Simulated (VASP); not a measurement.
# Disilicides: formation energies at one level

Wanted: formation energies of TiSi2, ZrSi2, VSi2, NbSi2, TaSi2, MoSi2, WSi2, CoSi2 and NiSi2 on one footing.

Method: PBE; plane waves and PAW (Ti_sv, Si), in the first sound run; inputs show where later runs differ, in VASP 6.6.1.

## 1. The starting structure

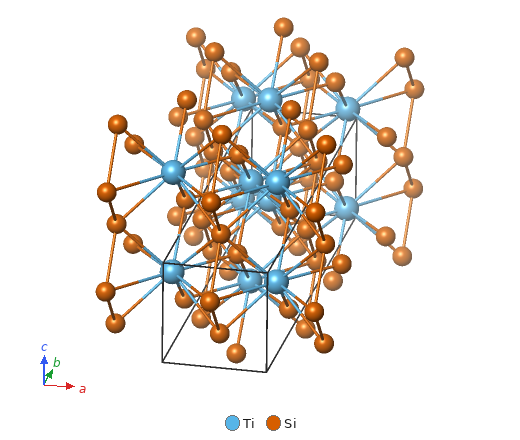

Start, viewed slightly off an axis; titanium blue, silicon orange. 1×1×2 cells are drawn. This picture shows the conventional cell, with its axes. Some periodic images of atoms are drawn too.

## 2. Relax the crystal, PBE

One member in full, TiSi2: cell and atoms relax.

This step took 2 runs in a row; the last is shown.

Level: PBE; plane waves and PAW (Ti_sv, Si).

Contents of INCAR:

```
SYSTEM = TiSi2
PREC = Accurate
ENCUT = 450
EDIFF = 1E-07
NELM = 120
ISMEAR = 1
SIGMA = 0.1
LREAL = .FALSE.
ALGO = Normal
GGA = PE
NBANDS = 26
LASPH = .TRUE.
LORBIT = 11
LWAVE = .FALSE.
LCHARG = .FALSE.
KPAR = 2
IBRION = 2
NSW = 40
ISIF = 3
EDIFFG = -0.01
POTIM = 0.4
```

Contents of POSCAR:

```
TiSi2
1.0
    1.7711939670     -6.7825187874      0.0000000000
    1.7711939670      6.7825187874      0.0000000000
    0.0000000000      0.0000000000      3.5798249754
Ti Si
2 4
Direct
    0.8967905263      0.1032094737      0.7500000000
    0.1032094737      0.8967905263      0.2500000000
    0.5590063653      0.4409936347      0.7500000000
    0.4409936347      0.5590063653      0.2500000000
    0.2497352285      0.7502647715      0.7500000000
    0.7502647715      0.2497352285      0.2500000000
```

Contents of KPOINTS:

```
Automatic mesh
0
Gamma
10 10 9
0 0 0
```

PAW data sets: Ti_sv and Si (PBE family, release 64).

Launch:

```sh
$ mpirun -np 2 vasp_std
```

The log of the run:

```text
[banner, memory and clock lines left out]
running    2 mpi-ranks, on    1 nodes
[...]
LDA part: xc-table for (Slater+PW92), standard interpolation
 POSCAR, INCAR and KPOINTS ok, starting setup
[...]
entering main loop
       N       E                     dE             d eps       ncg     rms          rms(c)
DAV:   1     0.363643652401E+03    0.36364E+03   -0.17821E+04  8060   0.148E+03
DAV:   2     0.200944087235E+01   -0.36163E+03   -0.35548E+03  8088   0.436E+02
DAV:   3    -0.413073378767E+02   -0.43317E+02   -0.42608E+02 13954   0.125E+02
DAV:   4    -0.445174976689E+02   -0.32102E+01   -0.31954E+01 11144   0.314E+01
[...]
DAV:  13    -0.407491794024E+02    0.59562E-05   -0.28992E-05 10940   0.426E-02    0.374E-03
DAV:  14    -0.407491791690E+02    0.23338E-06   -0.49305E-06 13128   0.151E-02    0.314E-03
DAV:  15    -0.407491792350E+02   -0.66046E-07   -0.54838E-07  8982   0.590E-03
   1 F= -.40749179E+02 E0= -.40749211E+02  d E =-.407492E+02
[...]
N       E                     dE             d eps       ncg     rms          rms(c)
DAV:   1    -0.407492269158E+02   -0.47747E-04   -0.25495E-03  9852   0.671E-01    0.478E-02
DAV:   2    -0.407492222133E+02    0.47025E-05   -0.37707E-04  8962   0.151E-01    0.251E-02
DAV:   3    -0.407492118888E+02    0.10325E-04   -0.34775E-05 12518   0.425E-02    0.116E-02
DAV:   4    -0.407492094008E+02    0.24880E-05   -0.10585E-05 13564   0.254E-02    0.380E-03
DAV:   5    -0.407492091872E+02    0.21357E-06   -0.11943E-06  9620   0.891E-03    0.200E-03
DAV:   6    -0.407492088960E+02    0.29123E-06   -0.12950E-07  6906   0.291E-03    0.317E-04
DAV:   7    -0.407492089141E+02   -0.18088E-07   -0.28694E-08  4810   0.168E-03
   2 F= -.40749209E+02 E0= -.40749237E+02  d E =-.296790E-04
 trial-energy change:   -0.000030  1 .order   -0.000030   -0.000042   -0.000018
 step:   2.0047(harm=  1.7627)  dis= 0.00053  next Energy=   -40.749218 (dE=-0.383E-04)
 reached required accuracy - stopping structural energy minimisation
```

It took 2.2 min on 2 MPI ranks of Intel Xeon 6975P-C (Granite Rapids), shared host; peak memory 0.79 GiB; 4.3 min of CPU time.

Lines that name or quote the potential files are left out of all logs, and their timing lines are given in words.

Parts of OUTCAR (step 2):

```text
  Total        0.0139564     -0.0251934     -0.0090260      0.0000000     -0.0000000      0.0000000
  in kB        0.2599392     -0.4692304     -0.1681110      0.0000000     -0.0000000      0.0000000
  external PRESSURE =      -0.1258007 kB  Pullay stress =       0.0000000 kB

 POSITION                                       TOTAL-FORCE (eV/Angst)
 -----------------------------------------------------------------------------------
      1.77189     -5.38127      2.68493         0.000000     -0.006800     -0.000000
      1.77189      5.38127      0.89498         0.000000      0.006800      0.000000
      1.77189     -0.80028      2.68493         0.000000     -0.004546     -0.000000
      1.77189      0.80028      0.89498         0.000000      0.004546      0.000000
      1.77189      3.39372      2.68493         0.000000     -0.004262     -0.000000
      1.77189     -3.39372      0.89498         0.000000      0.004262      0.000000
 -----------------------------------------------------------------------------------
    total drift:                                0.000000     -0.000000      0.000000

  FREE ENERGIE OF THE ION-ELECTRON SYSTEM (eV)
  ---------------------------------------------------
  free  energy   TOTEN  =       -40.7492089141 eV

  energy  without entropy=      -40.7492929077  energy(sigma->0) =      -40.74923691

 reached required accuracy - stopping structural energy minimisation

[... 3 further parts left out ...]
[key lines of the parts left out:]
E-fermi :  10.3994
```

Numbers from this step:

| Property | Result |
| --- | --- |
| energy(sigma→0) of the program | -40.7492 eV |
| stress, compression positive | xx, yy, zz 0.03, -0.05, -0.02 GPa |
| volume | 86.022 Å³ |
| ionic steps | 2 |

## 3. Density of states, PBE

Tetrahedra on a denser mesh give the density of states; the gap in the table is that of the relaxation mesh.

Level: PBE; plane waves and PAW (Ti_sv, Si).

Contents of INCAR:

```
SYSTEM = TiSi2
PREC = Accurate
ENCUT = 450
EDIFF = 1E-06
NELM = 100
ISMEAR = -5
SIGMA = 0.1
LREAL = .FALSE.
ALGO = Normal
GGA = PE
NBANDS = 36
LASPH = .TRUE.
LORBIT = 11
LWAVE = .FALSE.
LCHARG = .FALSE.
KPAR = 2
NEDOS = 2001
```

Contents of POSCAR:

```
TiSi2
1.0
    1.7718949373     -6.7806624505      0.0000000000
    1.7718949373      6.7806624505      0.0000000000
    0.0000000000      0.0000000000      3.5799047627
Ti Si
2 4
Direct
    0.8968101824      0.1031898176      0.7500000000
    0.1031898176      0.8968101824      0.2500000000
    0.5590118212      0.4409881788      0.7500000000
    0.4409881788      0.5590118212      0.2500000000
    0.2497499205      0.7502500795      0.7500000000
    0.7502500795      0.2497499205      0.2500000000
```

Contents of KPOINTS:

```
Automatic mesh
0
Gamma
14 14 13
0 0 0
```

Launch:

```sh
$ mpirun -np 2 vasp_std
```

The log of the run:

```text
[... set-up lines as in an earlier step ...]
 entering main loop
       N       E                     dE             d eps       ncg     rms          rms(c)
DAV:   1     0.366348995386E+03    0.36635E+03   -0.16532E+04 28788   0.106E+03
DAV:   2    -0.301674833276E+01   -0.36937E+03   -0.35267E+03 29056   0.335E+02
DAV:   3    -0.415063175077E+02   -0.38490E+02   -0.37539E+02 43688   0.956E+01
DAV:   4    -0.445832966419E+02   -0.30770E+01   -0.30347E+01 39968   0.237E+01
[...]
DAV:  11    -0.407445278882E+02   -0.14255E-03   -0.97233E-04 38928   0.233E-01    0.589E-02
DAV:  12    -0.407444694494E+02    0.58439E-04   -0.13798E-04 35568   0.922E-02    0.168E-02
DAV:  13    -0.407444692554E+02    0.19396E-06   -0.93768E-06 40260   0.173E-02
   1 F= -.40744469E+02 E0= -.40744469E+02  d E =0.000000E+00
 -----------------------------------------------------------------------------
|                                                                             |
|           W    W    AA    RRRRR   N    N  II  N    N   GGGG   !!!           |
|           W    W   A  A   R    R  NN   N  II  NN   N  G    G  !!!           |
|           W    W  A    A  R    R  N N  N  II  N N  N  G       !!!           |
|           W WW W  AAAAAA  RRRRR   N  N N  II  N  N N  G  GGG   !            |
|           WW  WW  A    A  R   R   N   NN  II  N   NN  G    G                |
|           W    W  A    A  R    R  N    N  II  N    N   GGGG   !!!           |
|                                                                             |
|     Tetrahedron method does not include variations of the Fermi             |
|     occupations, so forces and stress will be inaccurate. We suggest        |
|     using a different smearing scheme ISMEAR = 1 or 2 for metals in         |
|     relaxations.                                                            |
|                                                                             |
 -----------------------------------------------------------------------------
```

Wall time 4.1 min (2 MPI ranks); peak memory 1.6 GiB.

OUTCAR, selected parts (step 3):

```text
  Total        0.0205906      0.0270148     -0.1118188      0.0000000     -0.0000000      0.0000000
  in kB        0.3835029      0.5031539     -2.0826376      0.0000000     -0.0000000      0.0000000
  external PRESSURE =      -0.3986603 kB  Pullay stress =       0.0000000 kB

 POSITION                                       TOTAL-FORCE (eV/Angst)
 -----------------------------------------------------------------------------------
      1.77189     -5.38127      2.68493         0.000000      0.005707     -0.000000
      1.77189      5.38127      0.89498         0.000000     -0.005707      0.000000
      1.77189     -0.80028      2.68493         0.000000     -0.014090      0.000000
      1.77189      0.80028      0.89498         0.000000      0.014090      0.000000
      1.77189      3.39372      2.68493         0.000000     -0.003022      0.000000
      1.77189     -3.39372      0.89498         0.000000      0.003022     -0.000000
 -----------------------------------------------------------------------------------
    total drift:                               -0.000000      0.000000      0.000000

  FREE ENERGIE OF THE ION-ELECTRON SYSTEM (eV)
  ---------------------------------------------------
  free  energy   TOTEN  =       -40.7444692554 eV

  energy  without entropy=      -40.7444692554  energy(sigma->0) =      -40.74446926

[... 3 further parts left out ...]
[key lines of the parts left out:]
E-fermi :  10.4011
```

Read from the output:

```
energy(sigma→0) of the program : -40.7445 eV
```

The run ends at a pressure of -0.04 GPa, with forces up to 0.014 eV/Å.

## 4. Reference Si, PBE

This step took 2 runs in a row; the last is shown.

Level: PBE; plane waves and PAW (Si).

System, named by how it was started: Si. The structure is cubic, space group Fd-3m (No. 227). The conventional cell has a = 5.468 Å, b = 5.468 Å, c = 5.468 Å, α = 90.00°, β = 90.00°, γ = 90.00°. Nearest to Si lie 4 Si at 2.37 Å.

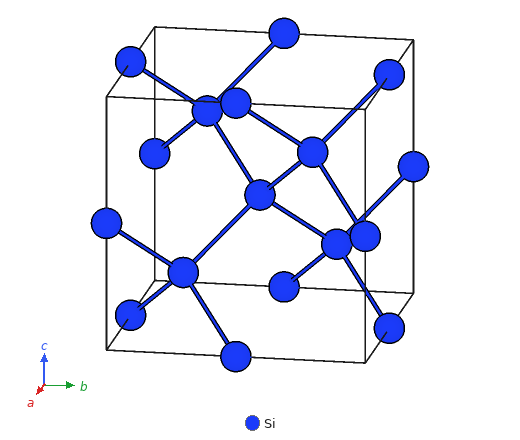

The cell at the end of this step (silicon blue). Some periodic images of atoms are drawn too.

Contents of INCAR:

```
SYSTEM = Si
PREC = Accurate
ENCUT = 450
EDIFF = 1E-07
NELM = 120
ISMEAR = 0
SIGMA = 0.05
LREAL = .FALSE.
ALGO = Normal
GGA = PE
NBANDS = 10
LASPH = .TRUE.
LORBIT = 11
LWAVE = .FALSE.
LCHARG = .FALSE.
KPAR = 2
IBRION = 2
NSW = 40
ISIF = 3
EDIFFG = -0.005
POTIM = 0.4
```

Contents of POSCAR:

```
Si
1.0
    0.0000000000      2.7342287766      2.7342287766
    2.7342287766      0.0000000000      2.7342287766
    2.7342287766      2.7342287766      0.0000000000
Si
2
Direct
    0.0000000000      0.0000000000      0.0000000000
    0.2500000000      0.2500000000      0.2500000000
```

Contents of KPOINTS:

```
Automatic mesh
0
Gamma
13 13 13
0 0 0
```

PAW data sets: Si (PBE family, release 64).

Launch:

```sh
$ mpirun -np 2 vasp_std
```

The log of the run:

```text
[banner, memory and clock lines left out]
running    2 mpi-ranks, on    1 nodes
[...]
LDA part: xc-table for (Slater+PW92), standard interpolation
 POSCAR, INCAR and KPOINTS ok, starting setup
[...]
entering main loop
       N       E                     dE             d eps       ncg     rms          rms(c)
DAV:   1     0.553172802038E+01    0.55317E+01   -0.30035E+03  1680   0.552E+02
DAV:   2    -0.105387033120E+02   -0.16070E+02   -0.15324E+02  2342   0.804E+01
DAV:   3    -0.110141652137E+02   -0.47546E+00   -0.47444E+00  2102   0.123E+01
DAV:   4    -0.110179814137E+02   -0.38162E-02   -0.38157E-02  2090   0.137E+00
[...]
DAV:  11    -0.108498918213E+02   -0.52150E-06   -0.15412E-06  2140   0.706E-03    0.279E-03
DAV:  12    -0.108498920563E+02   -0.23502E-06   -0.44071E-07  1830   0.435E-03    0.919E-04
DAV:  13    -0.108498920687E+02   -0.12417E-07   -0.25662E-09  1014   0.373E-04
   1 F= -.10849892E+02 E0= -.10849892E+02  d E =-.108499E+02
[...]
reached required accuracy - stopping structural energy minimisation
```

The job ended after 12 s (2 MPI ranks; peak memory 0.28 GiB).

OUTCAR, selected parts (step 4):

```text
  Total        0.0015791      0.0015791      0.0015791     -0.0000000      0.0000000     -0.0000000
  in kB        0.0618846      0.0618846      0.0618846     -0.0000000      0.0000000     -0.0000000
  external PRESSURE =       0.0618846 kB  Pullay stress =       0.0000000 kB

 POSITION                                       TOTAL-FORCE (eV/Angst)
 -----------------------------------------------------------------------------------
      0.00000      0.00000      0.00000        -0.000000     -0.000000     -0.000000
      1.36711      1.36711      1.36711         0.000000      0.000000      0.000000
 -----------------------------------------------------------------------------------
    total drift:                                0.000000      0.000000     -0.000000

  FREE ENERGIE OF THE ION-ELECTRON SYSTEM (eV)
  ---------------------------------------------------
  free  energy   TOTEN  =       -10.8498920687 eV

  energy  without entropy=      -10.8498920687  energy(sigma->0) =      -10.84989207

[... 1 part as in an earlier step ...]

[... 3 further parts left out ...]
[key lines of the parts left out:]
E-fermi :   5.8773
```

Numbers from this step:

```
energy(sigma→0) of the program : -10.8499 eV
stress, compression positive   : xx, yy, zz 0.01, 0.01, 0.01 GPa
volume                         : 40.882 Å³
ionic steps                    : 1
```

[end of part 1 of 2]

[Lines on the potential files, build, host, timing and source positions are cut from VASP's logs without a mark.]

[Logs are printed without paths, hosts, clocks, repeated set-up lines and the standing remarks that a program may print on its own settings, such as how far it seeks lower states.]

[Hosts, paths, dates, database ids (printed as entryN), source tags and the programs' standing remarks are cut or masked in the printed files.]

[In band tables of VASP the shares of atoms and orbitals are scaled to a sum of 1 inside the atoms' spheres.]
